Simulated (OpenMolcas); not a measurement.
# Run report: Ti³⁺, multiconfigurational calculation

Ti³⁺, among 6 point charges of −2.2 e at 1.83 Å, octahedron (Oh), whose field is part of the energies. Computed at this level: state-averaged CASSCF, active space 1 electron in the shell 3d, basis ANO-RCC-VDZP, DKH2 scalar Hamiltonian, spin-orbit coupling by RASSI with atomic mean-field integrals (OpenMolcas).

Input file:
```
&GATEWAY
Coord
1

Ti 0.0 0.0 0.0
Basis=ANO-RCC-VDZP
Group=XYZ
NoMove
AngMom=0.0 0.0 0.0
AMFI
XField
3 Angstrom 0
1.830000 0.000000 0.000000 -2.200000
0.000000 1.830000 0.000000 -2.200000
0.000000 0.000000 1.830000 -2.200000
&SEWARD
&RASSCF
FileOrb=start.orb
Symmetry=1
Spin=2
nActEl=1 0 0
Inactive=3 6
Ras2=5 0
CIRoot=5 5 1
SDav=5
CIMx=300
Iter=120 100
PrWF=0.3
OrbListing=Nothing
MaxOrb=0
>>> COPY $Project.JobIph JOB001
&RASSI
NrOfJobIphs=1 5
1 2 3 4 5
IphNames
JOB001
EJob
SpinOrbit
DIPRint=1.0
SOCoupling=1000.0
Subsets=2
Property=9
'ANGMOM' 1 'ANGMOM' 2 'ANGMOM' 3 'MLTPL  1' 1 'MLTPL  1' 2 'MLTPL  1' 3
'AMFI' 1 'AMFI' 2 'AMFI' 3
SOProperty=3
'ANGMOM' 1 'ANGMOM' 2 'ANGMOM' 3
```

The file start.orb holds starting orbitals from an earlier step. A driver script formed the levels outside the program, from RASSI's spin-orbit matrix and the active-space energies, averaged over the components of each term or state.

Command:
```bash
OMP_NUM_THREADS=1 MOLCAS_MEM=1689 MOLCAS_PROJECT=a pymolcas a.inp > a.log  # once for each step of the input, in one work folder
```

Log (extracts):
```
--- SEWARD ---
Basis set label: TI.ANO-RCC...5S4P2D1F.

      Electronic valence basis set:
      ------------------
      Associated Effective Charge  22.000000 au
      Associated Actual Charge     22.000000 au
      Nuclear Model: Point charge

      Shell  nPrim  nBasis  Cartesian Spherical Contaminant
         s      21       5        X
         p      15       4        X
         d      10       2                 X
         f       6       1                 X
                  Relativistic Douglas-Kroll-Hess integrals:
                    - DKH order of Hamiltonian: 2
                    - DKH order of Properties : 0
                  Atomic mean-field integrals
--- RASSCF ---
Wave function specifications:
      -----------------------------

      Number of closed shell electrons          18
      Number of electrons in active shells       1
      Max number of holes in RAS1 space          0
      Max nr of electrons in RAS3 space          0
      Number of inactive orbitals                9
      Number of active orbitals                  5
      Number of secondary orbitals              20
      Spin quantum number                      0.5
      State symmetry                             1
Orbital specifications:
      -----------------------

      Symmetry species                           1   2
                                                ag  au
      Frozen orbitals                            0   0
      Inactive orbitals                          3   6
      Active orbitals                            5   0
      RAS1 orbitals                              0   0
      RAS2 orbitals                              5   0
      RAS3 orbitals                              0   0
      Secondary orbitals                         7  13
      Deleted orbitals                           0   0
      Number of basis functions                 15  19
      Number of CSFs                             5
      Number of root(s) required                 5
      Iter CI   SX   CI       RASSCF       Energy    max ROT     max BLB   max BLB  Level Ln srch  Step   QN
          iter iter root      energy       change     param      element    value   shift minimum  type update
 Nr of preliminary CI iterations:   1
        1   1    6    0  -862.47319487    0.00E+00  -1.76E-01*   5  11 2 -2.38E-01*  0.62   0.00    SX    NO
        2   1    6    0  -862.53641116   -6.32E-02*  5.30E-02    2  11 2 -2.67E-02*  0.71   0.00    SX    NO
        3   1    5    0  -862.53934753   -2.94E-03* -2.19E-02    4  10 2  9.89E-03*  0.72   0.00    SX    NO
        4   1    5    0  -862.53982845   -4.81E-04*  8.93E-03    6  12 2  4.22E-03*  0.72   0.00    SX    NO
        5   1    4    0  -862.53991261   -8.42E-05*  6.48E-03    6  12 2  1.81E-03*  0.72   1.74    LS   YES
        6   1    4    0  -862.53993120   -1.86E-05* -9.84E-04    4   7 2 -4.83E-04*  0.72   1.02    QN   YES
        7   1    4    0  -862.53993227   -1.07E-06*  9.34E-04    6   9 2 -2.34E-04*  0.72   1.95    LS   YES
        8   1    4    0  -862.53993260   -3.34E-07*  1.60E-04    6  16 2  9.57E-05   0.72   1.00    QN   YES
        9   1    4    0  -862.53993262   -1.50E-08* -2.00E-05    6  16 2  2.95E-05   0.72   1.18    QN   YES
       10   1    3    0  -862.53993262   -8.67E-10   3.58E-06    4   7 2  4.25E-06   0.72   1.13    QN   YES
      Convergence after 10 iterations
       11   1    3    0  -862.53993262   -2.85E-11   3.58E-06    4   7 2  8.68E-07   0.72   1.13    QN   YES
      Natural orbitals and occupation numbers for root  1
      sym 1:   0.000000   1.000000   0.000000   0.000000   0.000000
      Natural orbitals and occupation numbers for root  2
      sym 1:  -0.000000   1.000000  -0.000000   0.000000   0.000000
      Natural orbitals and occupation numbers for root  3
      sym 1:   1.000000   0.000000   0.000000   0.000000   0.000000
::    RASSCF root number  1 Total energy:   -862.56430440
::    RASSCF root number  2 Total energy:   -862.56430440
::    RASSCF root number  3 Total energy:   -862.56430440
::    RASSCF root number  4 Total energy:   -862.50337494
::    RASSCF root number  5 Total energy:   -862.50337494
--- RASSI ---
SPIN-FREE ENERGIES:
  (Shifted by EMIN (a.u.) =       -862.5643044045)

 SF State       Relative EMIN(au)   Rel lowest level(eV)    D:o, cm**(-1)      L_eff

     1             0.0000000000        0.0000000000              0.0000         2.0
     2             0.0000000000        0.0000000000              0.0000         2.0
     3             0.0000000000        0.0000000000              0.0000         2.0
     4             0.0609294599        1.6579750670          13372.4707         2.0
     5             0.0609294599        1.6579750670          13372.4707         2.0
     Dipole printing threshold changed to   1.00000000E+00
Eigenvalues of complex Hamiltonian:
   -----------------------------------
  (Shifted by EMIN (a.u.) =       -862.5643044045)

 SO State       Relative EMIN(au)   Rel lowest level(eV)    D:o, cm**(-1)     J-value

     1            -0.0003075398        0.0000000000              0.0000         1.0
     2            -0.0003075398        0.0000000000              0.0000         1.0
     3            -0.0003075398        0.0000000000              0.0000         1.9
     4            -0.0003075398        0.0000000000              0.0000         1.9
     5             0.0005937863        0.0245263313            197.8182         2.0
     6             0.0005937863        0.0245263313            197.8182         2.0
     7             0.0609401065        1.6666333598          13442.3046         1.1
     8             0.0609401065        1.6666333598          13442.3046         1.1
     9             0.0609401065        1.6666333598          13442.3046         2.1
    10             0.0609401065        1.6666333598          13442.3046         2.1
Weights of the five most important spin-orbit-free states for each spin-orbit state.

 SO State  Total energy (au)           Spin-free states, spin, and weights
 -------------------------------------------------------------------------------------------------------
    1        -0.000308       3 0.5  0.6665    1 0.5  0.1666    2 0.5  0.1666    5 0.5  0.0002    4 0.5  0.0000
    2        -0.000308       3 0.5  0.6665    1 0.5  0.1666    2 0.5  0.1666    5 0.5  0.0002    4 0.5  0.0000
    3        -0.000308       2 0.5  0.4999    1 0.5  0.4999    4 0.5  0.0002    3 0.5  0.0000    5 0.5  0.0000
    4        -0.000308       2 0.5  0.4999    1 0.5  0.4999    4 0.5  0.0002    3 0.5  0.0000    5 0.5  0.0000
    5         0.000594       2 0.5  0.3333    3 0.5  0.3333    1 0.5  0.3333    4 0.5  0.0000    5 0.5  0.0000
    6         0.000594       2 0.5  0.3333    3 0.5  0.3333    1 0.5  0.3333    4 0.5  0.0000    5 0.5  0.0000
    7         0.060940       5 0.5  0.9998    3 0.5  0.0001    1 0.5  0.0000    2 0.5  0.0000    4 0.5  0.0000
    8         0.060940       5 0.5  0.9998    3 0.5  0.0001    1 0.5  0.0000    2 0.5  0.0000    4 0.5  0.0000
    9         0.060940       4 0.5  0.9998    2 0.5  0.0001    1 0.5  0.0001    3 0.5  0.0000    5 0.5  0.0000
   10         0.060940       4 0.5  0.9998    2 0.5  0.0001    1 0.5  0.0001    3 0.5  0.0000    5 0.5  0.0000
 -------------------------------------------------------------------------------------------------------
```

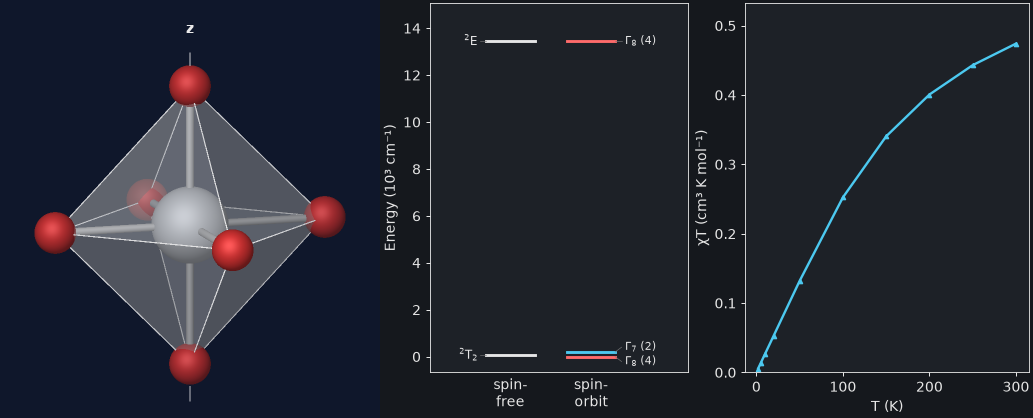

Fig. 1: Ti³⁺ (3d) among 6 point charges of −2.2 e at 1.83 Å, arranged as: octahedron (Oh), with its levels and susceptibility. Labels give the representation in O, Td, D4 or D3 as the site allows (double group for half-integer spin) where it could be assigned and, in brackets, the degeneracy; spin-free states, where drawn, share the zero of the spin-orbit levels. Powder susceptibility by Van Vleck's formula. The ground level is Γ₈, 4-fold degenerate, 100 % from states of spin multiplicity 2. The next level lies at 198 cm⁻¹ (Γ₇). The lowest spin-free state is ²T₂, from the free-ion D term; of the same spin there follows at 13,400 cm⁻¹ (²E) above it. A ligand-field fit to the spin-free states gives |10Dq| = 13,400 cm⁻¹. χT is 0.00560 cm³ K mol⁻¹ at 2 K and 0.474 at 300 K, an effective moment of 1.95 μB.

Key numbers:

- outcome: converged
- energy of the lowest spin-free term: −862.56430 hartree
- energy of the lowest spin-orbit level: −862.56461 hartree
- largest spread among components of a term: 0.0 cm⁻¹
- hardware: 1 thread of Intel Xeon @ 2.50GHz (Skylake/Cascade Lake), 16 GiB of memory available, shared host
- wall time: 2.1 s

Notes:

To bear in mind: point charges lack covalency, field too small at true ligand charges.
